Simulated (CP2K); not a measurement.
**BrF (bromine fluoride) at PBE/TZV2P-MOLOPT-PBE-GTH (core potential)**

What is the energy change on altering one bond length of BrF (bromine fluoride) at PBE/TZV2P-MOLOPT-PBE-GTH (core potential)? 

Program for the calculation: CP2K 2026.2.

5 further runs of the same task are left out: 3 that didn't finish, 2 set aside as unsound or not needed.

**Measured values to compare with.**

NIST CCCBDB quotes, for the gas: dipole moment 1.42 D.

The runs below are set against these values where they give the same quantity.

### Step 1. The molecule

The species is BrF (2 atoms), meant as a singlet with charge 0. As SMILES, `FBr`. The coordinates come from a PBE0-D4/def2-TZVP relaxation.

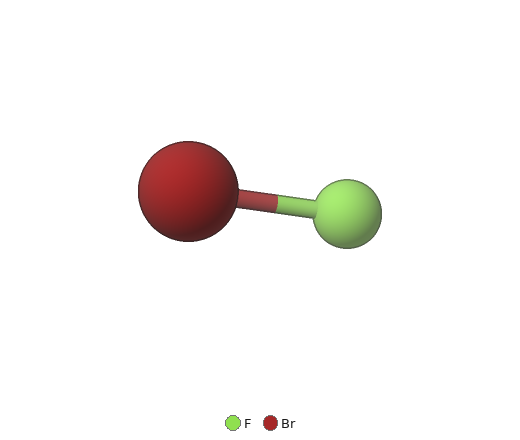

The structure, seen from a chosen angle (fluorine green, bromine red).

### Step 2. The energy at PBE/TZV2P-MOLOPT-PBE-GTH (core potential)

qs.inp reads:

```
&GLOBAL
  PROJECT_NAME qs
  RUN_TYPE ENERGY
  PRINT_LEVEL MEDIUM
&END GLOBAL

&FORCE_EVAL
  METHOD QUICKSTEP
  &DFT
    BASIS_SET_FILE_NAME BASIS_MOLOPT_UZH
    POTENTIAL_FILE_NAME POTENTIAL_UZH
    # Quickstep
    &QS
      METHOD GPW
      EPS_DEFAULT 1.0E-10
    &END QS
    # plane-wave cutoff in Ry
    &MGRID
      CUTOFF 400
      REL_CUTOFF 50
      NGRIDS 4
    &END MGRID
    &POISSON
      PERIODIC NONE
      POISSON_SOLVER MULTIPOLE
    &END POISSON
    &SCF
      SCF_GUESS ATOMIC
      EPS_SCF 1.0E-06
      MAX_SCF 50
      &OT
        MINIMIZER DIIS
        PRECONDITIONER FULL_ALL
      &END OT
      &OUTER_SCF
        EPS_SCF 1.0E-06
        MAX_SCF 8
      &END OUTER_SCF
    &END SCF
    &XC
      &XC_FUNCTIONAL PBE
      &END XC_FUNCTIONAL
    &END XC
    # extra output
    &PRINT
      &MOMENTS
        PERIODIC F
        REFERENCE COM
        MAX_MOMENT 1
      &END MOMENTS
      &MO_CUBES
        NLUMO 1
        NHOMO -1
        WRITE_CUBE F
      &END MO_CUBES
      &HIRSHFELD OFF
      &END HIRSHFELD
    &END PRINT
  &END DFT
  &SUBSYS
    &CELL
      ABC 7 7 8.8
      PERIODIC NONE
    &END CELL
    &COORD
      UNIT bohr
      F      0.0000000     0.0000000     0.0438605
      Br     0.0000000     0.0000000     3.3575331
    &END COORD
    &TOPOLOGY
      &CENTER_COORDINATES
      &END CENTER_COORDINATES
    &END TOPOLOGY
    &KIND F
      BASIS_SET TZV2P-MOLOPT-PBE-GTH-q7
      POTENTIAL GTH-PBE-q7
    &END KIND
    &KIND Br
      BASIS_SET TZV2P-MOLOPT-PBE-GTH-q7
      POTENTIAL GTH-PBE-q7
    &END KIND
  &END SUBSYS
&END FORCE_EVAL
```

Started as:

```bash
OMP_NUM_THREADS=1 cp2k.psmp -i qs.inp > qs.out 2>&1
```

Standard output:

```text
CP2K| version string:                                       CP2K version 2026.2
[...]
 GLOBAL| Method name                                                        CP2K
[...]
 GLOBAL| Run type                                                         ENERGY
[...]
 DFT| Spin restricted Kohn-Sham (RKS) calculation                            RKS
 DFT| Multiplicity                                                             1
[...]
 DFT| Charge                                                                   0
[...]
 FUNCTIONAL| PBE:
 QS| Method:                                                                 GPW
[...]
 QS| Density cutoff [a.u.]:                                                200.0
[...]
 QS| Relative density cutoff [a.u.]:                                        25.0
[...]
                             - Atoms:                                          2
[...]
                             - Spherical basis functions:                     58
[...]
 Number of electrons:                                                         14
[...]
     1 OT DIIS     0.15E+00    0.6     0.12701553       -37.0675463644 -3.71E+01
[...]
    31 OT DIIS     0.15E+00    0.6     0.00000056       -37.6004340750 -2.10E-11
  *** SCF run converged in    31 steps ***
[...]
  Overlap energy of the core charge distribution:               0.00000001725467
  Self energy of the core charge distribution:                -91.97426791354185
  Core Hamiltonian energy:                                     24.22868108072961
  Hartree energy:                                              37.35755928677160
  Exchange-correlation energy:                                 -7.21240654619440
  Total energy:                                               -37.60043407498038
[...]
                     Mulliken Population Analysis
 #  Atom  Element  Kind  Atomic population                           Net charge
       1     F        1          7.273652                             -0.273652
       2     Br       2          6.726348                              0.273652
 # Total charge                             14.000000                  0.000000
[...]
  Dipole moment [Debye]
    X=  0.2062420E-05 Y= -0.8452308E-06 Z=  0.1228611E+01  Total=      1.2286112
[...]
 HOMO - LUMO gap [eV] :    2.844367
 ENERGY| Total FORCE_EVAL ( QS ) energy [hartree]            -37.600434074980377
[...]
```

Wall time 19 s (1 thread of Arm Neoverse V1, shared host); peak memory 0.44 GiB.

### Step 3. The distorted shape, same level

molecule.xyz reads:

```xyz
2

F      0.000000     0.000000    -0.853570
Br     0.000000     0.000000     1.776730
```

qs.inp reads:

```
&GLOBAL
 PROJECT_NAME qs
 RUN_TYPE ENERGY
 PRINT_LEVEL MEDIUM
&END GLOBAL
&FORCE_EVAL
 METHOD Quickstep
 &DFT
  BASIS_SET_FILE_NAME BASIS_MOLOPT_UZH
  POTENTIAL_FILE_NAME POTENTIAL_UZH
  CHARGE 0
  MULTIPLICITY 1
  &QS
   METHOD GPW
   EPS_DEFAULT 1.0E-10
  &END QS
  &MGRID
   CUTOFF 400
   REL_CUTOFF 50
   NGRIDS 4
  &END MGRID
  &POISSON
   PERIODIC NONE
   POISSON_SOLVER MULTIPOLE
  &END POISSON
  &SCF
   SCF_GUESS ATOMIC
   EPS_SCF 1.0E-06
   MAX_SCF 40
   &OT ON
    MINIMIZER CG
    PRECONDITIONER FULL_SINGLE_INVERSE
   &END OT
   &OUTER_SCF
    EPS_SCF 1.0E-06
    MAX_SCF 10
   &END OUTER_SCF
  &END SCF
  &XC
   &XC_FUNCTIONAL PBE
   &END XC_FUNCTIONAL
  &END XC
  &PRINT
   &MOMENTS
    PERIODIC F
    REFERENCE COM
    MAX_MOMENT 1
   &END MOMENTS
   &MO_CUBES
    NLUMO 1
    NHOMO -1
    WRITE_CUBE F
   &END MO_CUBES
   &HIRSHFELD OFF
   &END HIRSHFELD
  &END PRINT
 &END DFT
 &SUBSYS
  &CELL
   ABC [angstrom] 7 7 9.6
   PERIODIC NONE
  &END CELL
  &TOPOLOGY
   COORD_FILE_NAME molecule.xyz
   COORD_FILE_FORMAT XYZ
   &CENTER_COORDINATES
   &END CENTER_COORDINATES
  &END TOPOLOGY
  &KIND F
   BASIS_SET TZV2P-MOLOPT-PBE-GTH-q7
   POTENTIAL GTH-PBE-q7
  &END KIND
  &KIND Br
   BASIS_SET TZV2P-MOLOPT-PBE-GTH-q7
   POTENTIAL GTH-PBE-q7
  &END KIND
 &END SUBSYS
&END FORCE_EVAL
```

Started as:

```bash
OMP_NUM_THREADS=1 cp2k.psmp -i qs.inp > qs.out 2>&1
```

Standard output:

```text
CP2K| version string:                                       CP2K version 2026.2
[...]
 GLOBAL| Method name                                                        CP2K
[...]
 GLOBAL| Run type                                                         ENERGY
[...]
 DFT| Spin restricted Kohn-Sham (RKS) calculation                            RKS
 DFT| Multiplicity                                                             1
[...]
 DFT| Charge                                                                   0
[...]
 FUNCTIONAL| PBE:
 QS| Method:                                                                 GPW
[...]
 QS| Density cutoff [a.u.]:                                                200.0
[...]
 QS| Relative density cutoff [a.u.]:                                        25.0
[...]
                             - Atoms:                                          2
[...]
                             - Spherical basis functions:                     58
[...]
 Number of electrons:                                                         14
[...]
     1 OT CG       0.80E-01    0.6     0.13507768       -37.3076686898 -3.73E+01
[...]
    31 OT CG       0.20E+00    0.6     0.00000096       -37.5126035250 -8.69E-11
  *** SCF run converged in    31 steps ***
[...]
  Overlap energy of the core charge distribution:               0.00000000000000
  Self energy of the core charge distribution:                -91.97426791354185
  Core Hamiltonian energy:                                     23.86118326340890
  Hartree energy:                                              37.66076018625332
  Exchange-correlation energy:                                 -7.06027906112957
  Total energy:                                               -37.51260352500920
[...]
                     Mulliken Population Analysis
 #  Atom  Element  Kind  Atomic population                           Net charge
       1     F        1          7.258397                             -0.258397
       2     Br       2          6.741603                              0.258397
 # Total charge                             14.000000                 -0.000000
[...]
  Dipole moment [Debye]
    X= -0.3356270E-05 Y= -0.2636058E-06 Z=  0.2799226E+01  Total=      2.7992259
[...]
 HOMO - LUMO gap [eV] :    0.003628
 ENERGY| Total FORCE_EVAL ( QS ) energy [hartree]            -37.512603525009197
[...]
```

It took 32 s on 1 thread of Arm Neoverse V1, shared host; peak memory 0.47 GiB.

### Step 4. Outcome

Level: PBE/TZV2P-MOLOPT-PBE-GTH (core potential).

| quantity | value |
| --- | --- |
| first shape: total energy | -37.60043 Eh |
| first shape: dipole moment | 1.23 D |
| first shape: HOMO energy | -7.30 eV |
| first shape: LUMO energy | -4.45 eV |
| first shape: HOMO–LUMO gap | 2.84 eV |
| distorted shape: total energy | -37.51260 Eh |
| distorted shape: dipole moment | 2.80 D |
| distorted shape: HOMO energy | -8.44 eV |
| distorted shape: LUMO energy | -8.44 eV |
| distorted shape: HOMO–LUMO gap | 0.00 eV |
| energy change with the F1–Br2 bond stretched from 1.754 to 2.630 Å | 2.390 eV |

What this shows: One bond (distorted shape) is far stretched, which a spin-restricted single reference describes badly; a broken-symmetry solution may lie lower. With the F1–Br2 bond stretched from 1.754 to 2.630 Å the energy rises by 2.39 eV (231 kJ/mol). The first shape isn't relaxed at this level, so the change isn't measured from a minimum. A restricted reference can't describe the breaking bond well at this length. Experiment gives 1.42 D for the dipole moment (NIST CCCBDB), so the computed value is 0.19 D (13 %) too low.
